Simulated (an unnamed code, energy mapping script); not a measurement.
# GdCBr monolayer: energy mapping under PBE+U (6 eV)

Aim: the exchange couplings of GdCBr monolayer from the energies of a few collinear orders, and the ordering temperature that they give.

Main program and level: unnamed code; PBE with U = 6 eV on Gd f, ortho-atomic projectors; plane waves, U on orthogonalised atomic orbitals unless named otherwise, collinear spin, no spin–orbit coupling.

## 1. Starting point

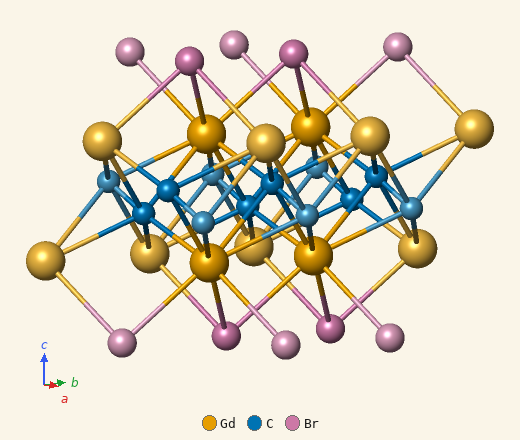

The cell as given, from the side, with the c axis up (gadolinium orange, carbon blue, bromine pink). 1×2×1 cells are drawn. Some periodic images of atoms are drawn too.

The cell holds 6 atoms: 2 Gd, 2 C and 2 Br. Cell: a = 4.024 Å, b = 3.850 Å, c = 21.722 Å, α = 90.0°, β = 90.0°, γ = 118.6°. It derives from GdCBr. one layer cut from the bulk crystal, unrelaxed, 15 A of vacuum. Vacuum lies along c.

The cell comes from a database of computed structures, and need not be the one that the compound takes in experiment.

A Hubbard U penalises fractional filling of the shell. It raises the cost of virtual hops to the neighbours, so couplings that rest on such hops usually weaken.

## 2. Order 1: parallel, cell A of 6 atoms

The parallel order is the zero of energy for this cell and mesh.

The input, input.yaml:

```yaml
crystal:
  lattice:
    - [4.023837025, -1.6e-08, 0.0]
    - [-1.842294025, 3.381143986, 0.0]
    - [0.0, 0.0, 21.721587]
  atoms:
    - { symbol: Gd, position: [0.253976, 0.626988, 0.567874], spin: 0.05 }
    - { symbol: Gd, position: [0.746024, 0.373012, 0.432126], spin: 0.05 }
    - { symbol: C, position: [0.842935, 0.9214675, 0.516868] }
    - { symbol: C, position: [0.157065, 0.0785325, 0.483132] }
    - { symbol: Br, position: [0.568604, 0.284302, 0.654721] }
    - { symbol: Br, position: [0.431396, 0.715698, 0.345279] }
magnetization:
  spin_polarized: true
kpoints:
  mp_grid: { grid: [11, 11, 1] }
hamiltonian:
  xc: pbe
  hubbard:
    sites: [{ species: Gd, l: f, u_eff: 6.0 }]
    projectors: ortho-atomic
scf:
  occupations: { method: fermi_dirac, width: 0.05 }
  max_iter: 50
output:
  eigenvalues: true
```

On the command line:

```sh
dft run input.yaml --threads 4 --pin off --max-ram 8192MiB --backend cpu --events-out ev --progress --plain --runs-dir out
```

Numbers of over 12 decimals in the logs are rounded to 6 here.

What it wrote:

```text
Warning: where an SCF of this run starts from atoms to list the orders of its open shells, Gd (sites 0, 1, from 0) starts with 6.64 μB on its 4f shell, in the place of the 0.05 μB that the deck gives it: an open f shell starts with all that it can hold by Hund's first rule. To start from spheres of the given moment, type scf.initial_density.shell_occupations: []
band count auto-derived: 41 (N_el = 58.0; filled up to band 29; 36 by the electrons, moments and atoms)
Engine: dft, aarch64-unknown-linux-gnu
Pseudopotentials: kind: paw
Pseudopotential: Gd, paw, valence charge 18, recommended cutoff 420 eV (normal), Gd.paw
Pseudopotential: C, paw, valence charge 4, recommended cutoff 420 eV (normal), C.paw
Pseudopotential: Br, paw, valence charge 7, recommended cutoff 420 eV (normal), Br.paw
Functional definition: PBE
  parameter kappa = 0.804
  parameter beta = 0.066725
  exchange = pbe_x(kappa = kappa, mu = beta*pi^2/3)
  correlation = pbe_c(beta = beta)
Crystal: 6 atoms, lattice volume = 295.526 Å³
Basis set: ecut = 420 eV, 5793 PW (Γ)
Bands: 41, of which v1, the nominal top of the filled ones, is band 29 counted from 1 (28 counted from 0)
Symmetry: 4 space group operations
Space group: C2/m (ITA 12), of the structure as read, at distance tolerance 6.7e-5 Å
Magnetic group: BNS 12.58 (UNI 65), of the structure as read, at distance tolerance 6.7e-5 Å
k-points: 36 of 121
Non-local potential: Gd, projectors of the file, l = 0: 3, l = 1: 2, l = 2: 2, l = 3: 3
Non-local potential: C, projectors of the file, l = 0: 2, l = 1: 2, l = 2: 1
Non-local potential: Br, projectors of the file, l = 0: 2, l = 1: 2, l = 2: 2
PAW form: soft (Blöchl's): semilocal exchange-correlation on the pseudo side does not see the compensation charge
PAW one-centre angular grid: Gd, 590 points (default); XC on 64 Gauss nodes
PAW one-centre angular grid: C, 110 points (default); XC on 64 Gauss nodes
PAW one-centre angular grid: Br, 110 points (default); XC on 64 Gauss nodes
Initial density: superposition of atomic densities (neutral atoms: chi_scale 0, normalization atom)
Starting moments: Σ|m| = 0.1 μB on 2 of 6 sites
Initial wavefunctions: pseudopotential atomic-orbital guess
Functional: x = pbe(κ = 0.804, μ = 0.219515), c = pbe(β = 0.066725)
SCF iter   1: F=—  HF=-24722.417768 eV  |F-HF|=—  |Δ(HF+E_count)|=         —  Δρ=3.33e-2 (↑2.42e-2 ↓3.33e-2)  dr2=1.91e1  dr2_m=3.61e-1  M=13.589 μB ∫|m|=13.885 μB  β_m=0.30  ethr=3.10e-3  ⟨swp⟩=8.5  Hψ=14380  notcnv=0
Mixer restart at iter 1: flushing history
preconditioner: auto → none  [metal: Δε(μ)=0.023 eV  Ē_g=10.478 eV  σ=0.050 eV  W_gap=0.11  n_scr=56 (ndim 8)  ℏωp=15.9 eV  f_vac=0.544  D(μ)=1.95/eV (n_scr^D=6)  sad-step TF]
SCF iter   2: F=—  HF=-24729.999728 eV  |F-HF|=—  |Δ(HF+E_count)|=    7.58e0  Δρ=2.31e-2 (↑1.56e-2 ↓2.31e-2)  dr2=8.55e0  dr2_m=3.17e-1  M=13.715 μB ∫|m|=13.985 μB  β_m=0.64  ethr=3.10e-3  ⟨swp⟩=3.1  Hψ=6520  notcnv=0  defer=70
SCF iter   3: F=—  HF=-24738.773244 eV  |F-HF|=—  |Δ(HF+E_count)|=    8.77e0  Δρ=8.06e-3 (↑5.42e-3 ↓8.06e-3)  dr2=1.19e0  dr2_m=1.43e-2  M=14.151 μB ∫|m|=14.364 μB  β_m=0.58  ethr=3.10e-3  ⟨swp⟩=6.3  Hψ=9239  notcnv=0  defer=49
SCF iter   4: F=—  HF=-24738.857334 eV  |F-HF|=—  |Δ(HF+E_count)|=   8.41e-2  Δρ=4.17e-3 (↑4.17e-3 ↓3.35e-3)  dr2=9.20e-1  dr2_m=1.35e-2  M=14.157 μB ∫|m|=14.422 μB  β_m=0.47  ethr=2.05e-3  ⟨swp⟩=5.6  Hψ=7985  notcnv=0  defer=252
SCF iter   5: F=—  HF=-24738.711854 eV  |F-HF|=—  |Δ(HF+E_count)|=   1.45e-1  Δρ=2.35e-3 (↑2.35e-3 ↓1.56e-3)  dr2=3.98e-2  dr2_m=5.78e-3  M=14.212 μB ∫|m|=14.449 μB  β_m=0.49  ethr=1.59e-3  ⟨swp⟩=3.3  Hψ=4616  notcnv=0  defer=258
SCF iter   6: F=—  HF=-24738.711820 eV  |F-HF|=—  |Δ(HF+E_count)|=   3.40e-5  Δρ=7.68e-4 (↑7.68e-4 ↓6.77e-4)  dr2=2.06e-3  dr2_m=1.09e-3  M=14.229 μB ∫|m|=14.467 μB  β_m=0.59  ethr=6.87e-5  ⟨swp⟩=4.2  Hψ=6338  notcnv=0  defer=279
SCF iter   7: F=—  HF=-24738.716057 eV  |F-HF|=—  |Δ(HF+E_count)|=   4.24e-3  Δρ=3.21e-4 (↑3.21e-4 ↓2.84e-4)  dr2=1.15e-3  dr2_m=1.18e-4  M=14.251 μB ∫|m|=14.490 μB  β_m=0.52  ethr=3.55e-6  ⟨swp⟩=2.1  Hψ=5683  notcnv=0  defer=281
SCF iter   8: F=—  HF=-24738.716191 eV  |F-HF|=—  |Δ(HF+E_count)|=   1.34e-4  Δρ=1.04e-4 (↑1.04e-4 ↓9.94e-5)  dr2=2.00e-5  dr2_m=2.52e-5  M=14.256 μB ∫|m|=14.496 μB  β_m=0.61  ethr=1.98e-6  ⟨swp⟩=2.1  Hψ=4496  notcnv=0  defer=280
SCF iter   9: F=—  HF=-24738.716285 eV  |F-HF|=—  |Δ(HF+E_count)|=   9.47e-5  Δρ=4.77e-5 (↑4.77e-5 ↓4.34e-5)  dr2=2.84e-6  dr2_m=5.04e-6  M=14.262 μB ∫|m|=14.502 μB  β_m=0.74  ethr=3.44e-8  ⟨swp⟩=3.0  Hψ=5839  notcnv=0  defer=280
[...]
SCF 1 converged in 12 iterations: F = -24738.716309 eV  dr2 = 7.69e-9
  greatest PAW one-centre occupation: 0.999 electrons in one spin orbital (limit 2), on the Gd atom at site 1 (counted from 0), in its partial waves of l = 0
Bands: 44, of which v1, the nominal top of the filled ones, is band 29 counted from 1 (28 counted from 0)
Starting moments: Σ|m| = 14 μB on 2 of 6 sites
[...]
preconditioner: auto → none  [metal: Δε(μ)=0.011 eV  Ē_g=13.080 eV  σ=0.050 eV  W_gap=0.05  n_scr=56 (ndim 8)  ℏωp=15.9 eV  f_vac=0.544  D(μ)=1.49/eV (n_scr^D=6)  sad-step TF]
SCF iter   2: F=—  HF=-24739.700054 eV  |F-HF|=—  |Δ(HF+E_count)|=    1.82e0  Δρ=2.55e-2 (↑1.61e-2 ↓2.55e-2)  dr2=8.74e0  dr2_m=4.44e-1  M=13.988 μB ∫|m|=14.266 μB  β_m=0.56  ethr=3.10e-3  ⟨swp⟩=3.2  Hψ=7068  notcnv=0  defer=210
SCF iter   3: F=—  HF=-24739.263403 eV  |F-HF|=—  |Δ(HF+E_count)|=   4.37e-1  Δρ=9.09e-3 (↑7.89e-3 ↓9.09e-3)  dr2=3.02e0  dr2_m=1.62e-2  M=14.277 μB ∫|m|=14.451 μB  β_m=0.47  ethr=3.10e-3  ⟨swp⟩=5.3  Hψ=9048  notcnv=0  defer=219
SCF iter   4: F=—  HF=-24738.748974 eV  |F-HF|=—  |Δ(HF+E_count)|=   5.14e-1  Δρ=4.27e-3 (↑3.00e-3 ↓4.27e-3)  dr2=3.54e-1  dr2_m=1.82e-2  M=14.202 μB ∫|m|=14.451 μB  β_m=0.45  ethr=3.10e-3  ⟨swp⟩=5.9  Hψ=8796  notcnv=0  defer=221
SCF iter   5: F=—  HF=-24738.711659 eV  |F-HF|=—  |Δ(HF+E_count)|=   3.73e-2  Δρ=1.70e-3 (↑1.47e-3 ↓1.70e-3)  dr2=2.20e-2  dr2_m=4.35e-3  M=14.230 μB ∫|m|=14.467 μB  β_m=0.48  ethr=6.11e-4  ⟨swp⟩=3.2  Hψ=5444  notcnv=0  defer=225
SCF iter   6: F=—  HF=-24738.715068 eV  |F-HF|=—  |Δ(HF+E_count)|=   3.41e-3  Δρ=4.31e-4 (↑4.31e-4 ↓3.92e-4)  dr2=7.07e-4  dr2_m=2.85e-4  M=14.248 μB ∫|m|=14.485 μB  β_m=0.61  ethr=3.79e-5  ⟨swp⟩=2.1  Hψ=5350  notcnv=0  defer=225
SCF iter   7: F=—  HF=-24738.716190 eV  |F-HF|=—  |Δ(HF+E_count)|=   1.12e-3  Δρ=1.22e-4 (↑1.22e-4 ↓1.03e-4)  dr2=4.69e-5  dr2_m=2.56e-5  M=14.258 μB ∫|m|=14.497 μB  β_m=0.63  ethr=1.22e-6  ⟨swp⟩=2.1  Hψ=5411  notcnv=0  defer=225
SCF iter   8: F=—  HF=-24738.716293 eV  |F-HF|=—  |Δ(HF+E_count)|=   1.03e-4  Δρ=5.21e-5 (↑5.21e-5 ↓3.50e-5)  dr2=1.29e-5  dr2_m=3.87e-6  M=14.263 μB ∫|m|=14.503 μB  β_m=0.62  ethr=8.09e-8  ⟨swp⟩=2.8  Hψ=5924  notcnv=0  defer=225
SCF iter   9: F=—  HF=-24738.716303 eV  |F-HF|=—  |Δ(HF+E_count)|=   9.93e-6  Δρ=2.16e-5 (↑2.12e-5 ↓2.16e-5)  dr2=1.09e-6  dr2_m=1.02e-6  M=14.264 μB ∫|m|=14.505 μB  β_m=0.76  ethr=2.22e-8  ⟨swp⟩=2.1  Hψ=5211  notcnv=0  defer=225
SCF iter  10: F=—  HF=-24738.716308 eV  |F-HF|=—  |Δ(HF+E_count)|=   4.57e-6  Δρ=1.12e-5 (↑1.12e-5 ↓9.56e-6)  dr2=3.23e-7  dr2_m=2.43e-7  M=14.265 μB ∫|m|=14.507 μB  β_m=0.77  ethr=1.87e-9  ⟨swp⟩=2.6  Hψ=5632  notcnv=0  defer=225
SCF iter  11: F=-24738.716309 eV  HF=-24738.716309 eV  |F-HF|=1.62e-8  |Δ(HF+E_count)|=   1.12e-6  Δρ=4.15e-6 (↑4.15e-6 ↓2.54e-6)  dr2=9.20e-8  dr2_m=1.97e-8  M=14.266 μB ∫|m|=14.508 μB  ethr=1.72e-10  ⟨swp⟩=13.5  Hψ=17625  notcnv=0
SCF 2 converged in 11 iterations: F = -24738.716309 eV  dr2 = 9.20e-8
an SCF from ferromagnetic starting moments (7.00, 7.00, 0.00, 0.00, 0.00, 0.00 Bohr magnetons, atom by atom) closed no lower than the state that the run had reached (+0.00 meV in free energy), which stands; the SCF set out from the atoms and, under a Hubbard term, can stand on another filling of the shells than the run's state, so that by this SCF it is not known whether that order lies lower
SCF converged after 12 iterations
Magnetization: 14.2662 μB (36.1331 up, 21.8669 down)
Absolute magnetization: 14.5076 μB (∫|ρ↑−ρ↓|, with the PAW one-centre terms)
Spin contamination: 0.0238 ħ² per cell (⟨S²⟩ above its minimum at these occupations)
Per-site moments (μB) at R_I (Å): [(6.909316, 0.972496), (6.909316, 0.972496), (-0.017488, 0.548634), (-0.017488, 0.548634), (-0.021725, 1.202714), (-0.021725, 1.202714)]
Free energy (F): -24738.716309 eV
Harris-Foulkes:  -24738.716309 eV  (|F-HF|=4.29e-9)
Internal energy: -24738.703040 eV  (E = F + TS)
E sigma→0 (E₀):  -24738.709674 eV
Entropy (-TS):   -0.013269 eV (-2.211 meV/atom)
Fermi energy:    1.726188 eV
--- Per-component energies (eV) ---
  E_band       = -637.809187
  E_kinetic    = 1255.103687
  E_local      = -41132.622705  (includes V_loc(G=0)·N_el)
  E_nonlocal   = 764.192472
  E_hartree    = 19795.738761
  E_xc         = -1095.670114
  E_vxc        = -837.139653  (∫ρ·V_xc dr)
  E_hubbard    = 0.289976  (on-site DFT+U / exact-exchange correction)
  E_vhub       = -41.615888  (the Hubbard potential's part of the band-sum identity)
  E_paw        = -17585.117658  (= ΣΔE_a)
  E_vpaw       = -237.201036  (= ΣTr[D̂ρ^β])
  E_aug_tail   = 0.000013  (compensation charges beyond the density's cutoff)
  E_ewald      = 13259.382527
  E_smearing   = -0.013269  (= −TS)
  E_closure    = -0.000000  (closes the sum)
  Σ components = -24738.716309   (vs F -24738.716309, Δ=0.00e0)
--- Band table (eV; the first three rows and the last of 72) ---
  k-point 0 ↑: bands = [... 25 lower, -5.0380, -3.6126, -3.3688, -2.9390, -2.1199, -1.7127, -1.4401, -1.2362, ... 8 higher]
  k-point 1 ↑: bands = [... 25 lower, -4.9856, -3.7158, -3.2522, -2.8931, -2.1144, -1.8758, -1.4966, -1.4041, ... 8 higher]
  k-point 2 ↑: bands = [... 25 lower, -4.8966, -3.7729, -3.1330, -2.7701, -2.2924, -2.0657, -1.8583, -1.6472, ... 8 higher]
  k-point 35 ↓: bands = [... 25 lower, 4.5268, 4.5377, 4.6066, 4.6283, 4.6339, 4.6743, 4.6817, 4.7001, ... 8 higher]
Occupation matrices written to <dir>
```

Wall time 42 s (4 threads of Arm Neoverse V1, shared host); peak memory 1.3 GiB.

The run ends ferromagnetic.

## 3. Compensated +− start in cell A (6 atoms)

This order reverses 1 of the 1 neighbours at 3.45 Å, 0 of the 2 neighbours at 3.85 Å and 2 of the 2 neighbours at 3.93 Å, counted for an average magnetic atom.

input.yaml: that of step 2 with these lines changed.

```diff
@@ -7,3 +7,3 @@
     - { symbol: Gd, position: [0.253976, 0.626988, 0.567874], spin: 0.05 }
-    - { symbol: Gd, position: [0.746024, 0.373012, 0.432126], spin: 0.05 }
+    - { symbol: Gd, position: [0.746024, 0.373012, 0.432126], spin: -0.05 }
     - { symbol: C, position: [0.842935, 0.9214675, 0.516868] }
```

What it wrote:

```text
[...]
Crystal: 6 atoms, lattice volume = 295.526 Å³
Basis set: ecut = 420 eV, 5793 PW (Γ)
Bands: 41, of which v1, the nominal top of the filled ones, is band 29 counted from 1 (28 counted from 0)
Symmetry: 2 space group operations
[...]
k-points: 36 of 121 (time reversal used)
[...]
Starting moments: Σ|m| = 0.1 μB on 2 of 6 sites
Starting magnetic order: antiferromagnet; an inversion exchanges its spin sublattices: spin-degenerate at every k-point
[...]
SCF iter   1: F=—  HF=-24722.371571 eV  |F-HF|=—  |Δ(HF+E_count)|=         —  Δρ=2.92e-2 (↑2.92e-2 ↓2.92e-2)  dr2=1.92e1  dr2_m=3.70e-1  M=-0.000 μB ∫|m|=13.826 μB  β_m=0.30  ethr=3.10e-3  ⟨swp⟩=7.7  Hψ=14033  notcnv=0  defer=79
[...]
SCF iter  13: F=-24738.716227 eV  HF=-24738.716227 eV  |F-HF|=1.61e-8  |Δ(HF+E_count)|=   7.52e-8  Δρ=2.72e-6 (↑2.46e-6 ↓2.72e-6)  dr2=8.86e-9  dr2_m=1.63e-8  M=-0.000 μB ∫|m|=14.449 μB  ethr=1.72e-10  ⟨swp⟩=16.3  Hψ=15274  notcnv=0
SCF 1 converged in 13 iterations: F = -24738.716227 eV  dr2 = 8.86e-9
[...]
Bands: 44, of which v1, the nominal top of the filled ones, is band 29 counted from 1 (28 counted from 0)
Starting moments: Σ|m| = 14 μB on 2 of 6 sites
[...]
SCF 2 converged in 12 iterations: F = -24738.716227 eV  dr2 = 4.07e-8
[...]
an SCF from antiferromagnetic starting moments (7.00, -7.00, 0.00, 0.00, 0.00, 0.00 Bohr magnetons, atom by atom) closed no lower than the state that the run had reached (+0.00 meV in free energy), which stands
SCF converged after 13 iterations
Magnetization: -0.0000 μB (29.0000 up, 29.0000 down)
Absolute magnetization: 14.4495 μB (∫|ρ↑−ρ↓|, with the PAW one-centre terms)
[...]
Per-site moments (μB) at R_I (Å): [(6.906661, 0.972496), (-6.906660, 0.972496), (-0.010266, 0.548634), (0.010266, 0.548634), (-0.022701, 1.202714), (0.022702, 1.202714)]
Free energy (F): -24738.716227 eV
[...]
Internal energy: -24738.700962 eV  (E = F + TS)
E sigma→0 (E₀):  -24738.708594 eV
Entropy (-TS):   -0.015264 eV (-2.544 meV/atom)
Fermi energy:    1.679360 eV
[...]
--- Band table (eV; the first three rows and the last of 72) ---
  k-point 0 ↑: bands = [... 25 lower, -1.3334, -1.2270, -1.0669, 1.2474, 1.5941, 2.5110, 3.7893, 4.3487, ... 8 higher]
  k-point 1 ↑: bands = [... 25 lower, -1.4270, -1.2864, -1.2035, 1.1340, 1.6327, 2.6467, 4.0197, 4.3700, ... 8 higher]
  k-point 2 ↑: bands = [... 25 lower, -1.6615, -1.4657, -1.3132, 0.7407, 1.9169, 3.0176, 4.2133, 4.4087, ... 8 higher]
  k-point 35 ↓: bands = [... 25 lower, -1.7875, -1.7251, -1.1587, 1.4747, 3.3701, 3.7544, 4.0762, 4.5761, ... 8 higher]
Occupation matrices written to <dir>
```

Run time: 69 s. Hardware: 4 threads; peak memory 1.2 GiB.

The run ends antiferromagnetic, 0.54 meV a magnetic atom above the parallel order of its cell (energies taken at zero occupation width, not the printed F).

## 4. Order 3: parallel, cell B of 12 atoms

The parallel order again, as the reference for this cell.

The input, input.yaml:

```yaml
crystal:
  lattice:
    - [4.023837025, -1.6e-08, 0.0]
    - [-3.68458805, 6.762287972, 0.0]
    - [0.0, 0.0, 21.721587]
  atoms:
    - { symbol: Gd, position: [0.253976, 0.313494, 0.567874], spin: 0.05 }
    - { symbol: Gd, position: [0.253976, 0.813494, 0.567874], spin: 0.05 }
    - { symbol: Gd, position: [0.746024, 0.186506, 0.432126], spin: 0.05 }
    - { symbol: Gd, position: [0.746024, 0.686506, 0.432126], spin: 0.05 }
    - { symbol: C, position: [0.842935, 0.46073375, 0.516868] }
    - { symbol: C, position: [0.842935, 0.96073375, 0.516868] }
    - { symbol: C, position: [0.157065, 0.03926625, 0.483132] }
    - { symbol: C, position: [0.157065, 0.53926625, 0.483132] }
    - { symbol: Br, position: [0.568604, 0.142151, 0.654721] }
    - { symbol: Br, position: [0.568604, 0.642151, 0.654721] }
    - { symbol: Br, position: [0.431396, 0.357849, 0.345279] }
    - { symbol: Br, position: [0.431396, 0.857849, 0.345279] }
magnetization:
  spin_polarized: true
kpoints:
  mp_grid: { grid: [10, 6, 1] }
hamiltonian:
  xc: pbe
  hubbard:
    sites: [{ species: Gd, l: f, u_eff: 6.0 }]
    projectors: ortho-atomic
scf:
  occupations: { method: fermi_dirac, width: 0.05 }
  max_iter: 50
output:
  eigenvalues: true
```

What it wrote:

```text
[...]
Crystal: 12 atoms, lattice volume = 591.052 Å³
Basis set: ecut = 420 eV, 11529 PW (Γ)
Bands: 88, of which v1, the nominal top of the filled ones, is band 58 counted from 1 (57 counted from 0)
Symmetry: 4 space group operations
[...]
k-points: 32 of 60
[...]
k-point 1 ↑: bands = [... 54 lower, -3.2731, -3.2418, -2.9450, -2.9064, -2.6994, -2.5281, -2.1153, -2.0582, ... 26 higher]
  k-point 2 ↑: bands = [... 54 lower, -3.1571, -3.0733, -2.8874, -2.7962, -2.7366, -2.4476, -2.2421, -2.0577, ... 26 higher]
  k-point 31 ↓: bands = [... 54 lower, 4.5946, 4.5946, 4.6146, 4.6146, 4.6185, 4.6185, 4.6656, 4.6656, ... 26 higher]
Occupation matrices written to <dir>
[key lines of the parts left out:]
SCF converged after 15 iterations (8 of them in the search for the orbital order of the open f shells)
Magnetization: 28.5784 μB (72.2892 up, 43.7108 down)
Free energy (F): -49477.429098 eV
Fermi energy:    1.730062 eV
```

Elapsed: 3.1 min, on 4 threads; peak memory 3.3 GiB.

The run ends ferromagnetic. For each magnetic atom its energy differs from the parallel run of the first cell by 1.03 meV, an error that one common reference would have brought in.

## 5. Order 4: compensated +−−+, cell B of 12 atoms

This order reverses 1 of the 1 neighbours at 3.45 Å, 2 of the 2 neighbours at 3.85 Å and 1 of the 2 neighbours at 3.93 Å, counted for an average magnetic atom.

input.yaml: that of step 4 with these lines changed.

```diff
@@ -7,4 +7,4 @@
     - { symbol: Gd, position: [0.253976, 0.313494, 0.567874], spin: 0.05 }
-    - { symbol: Gd, position: [0.253976, 0.813494, 0.567874], spin: 0.05 }
-    - { symbol: Gd, position: [0.746024, 0.186506, 0.432126], spin: 0.05 }
+    - { symbol: Gd, position: [0.253976, 0.813494, 0.567874], spin: -0.05 }
+    - { symbol: Gd, position: [0.746024, 0.186506, 0.432126], spin: -0.05 }
     - { symbol: Gd, position: [0.746024, 0.686506, 0.432126], spin: 0.05 }
```

What it wrote:

```text
[...]
Crystal: 12 atoms, lattice volume = 591.052 Å³
Basis set: ecut = 420 eV, 11529 PW (Γ)
Bands: 88, of which v1, the nominal top of the filled ones, is band 58 counted from 1 (57 counted from 0)
Symmetry: 2 space group operations
[...]
k-points: 32 of 60
[...]
k-point 0 ↑: bands = [... 54 lower, -1.2625, -1.0706, -0.2484, 1.2651, 1.6216, 2.5408, 3.5359, 3.6090, ... 26 higher]
  k-point 1 ↑: bands = [... 54 lower, -1.2709, -1.2026, -0.1720, 1.1795, 1.6366, 2.6487, 3.2735, 3.6496, ... 26 higher]
  k-point 2 ↑: bands = [... 54 lower, -1.4287, -1.3038, 0.0456, 0.8496, 1.8492, 2.7619, 2.9503, 3.8174, ... 26 higher]
  k-point 31 ↓: bands = [... 54 lower, -1.3833, -1.3285, 1.3151, 1.3474, 2.6610, 2.7289, 3.5859, 3.9587, ... 26 higher]
Occupation matrices written to <dir>
[key lines of the parts left out:]
SCF converged after 15 iterations (8 of them in the search for the orbital order of the open f shells)
Magnetization: -0.0000 μB (58.0000 up, 58.0000 down)
Free energy (F): -49477.408705 eV
Fermi energy:    1.719146 eV
```

Run time: 2.8 min. Hardware: 4 threads; peak memory 3.3 GiB.

The run ends antiferromagnetic, 5.12 meV a magnetic atom above the parallel order of its cell (energies taken at zero occupation width, not the printed F).

(Part 1 of 2 ends here.)

[Logs and program files are shortened in this print: banners, set-up blocks, solver, clock and traceback lines can be left out without a mark of their own.]

[Logs are printed without paths, hosts, clocks, repeated set-up lines and the standing remarks that a program may print on its own settings, such as how far it seeks lower states.]

[Hosts, paths, dates, database ids (printed as entryN), source tags and the programs' standing remarks are cut or masked in the printed files.]

[Where a cell is said to come from a database of computed structures, the database is the Materials Project.]
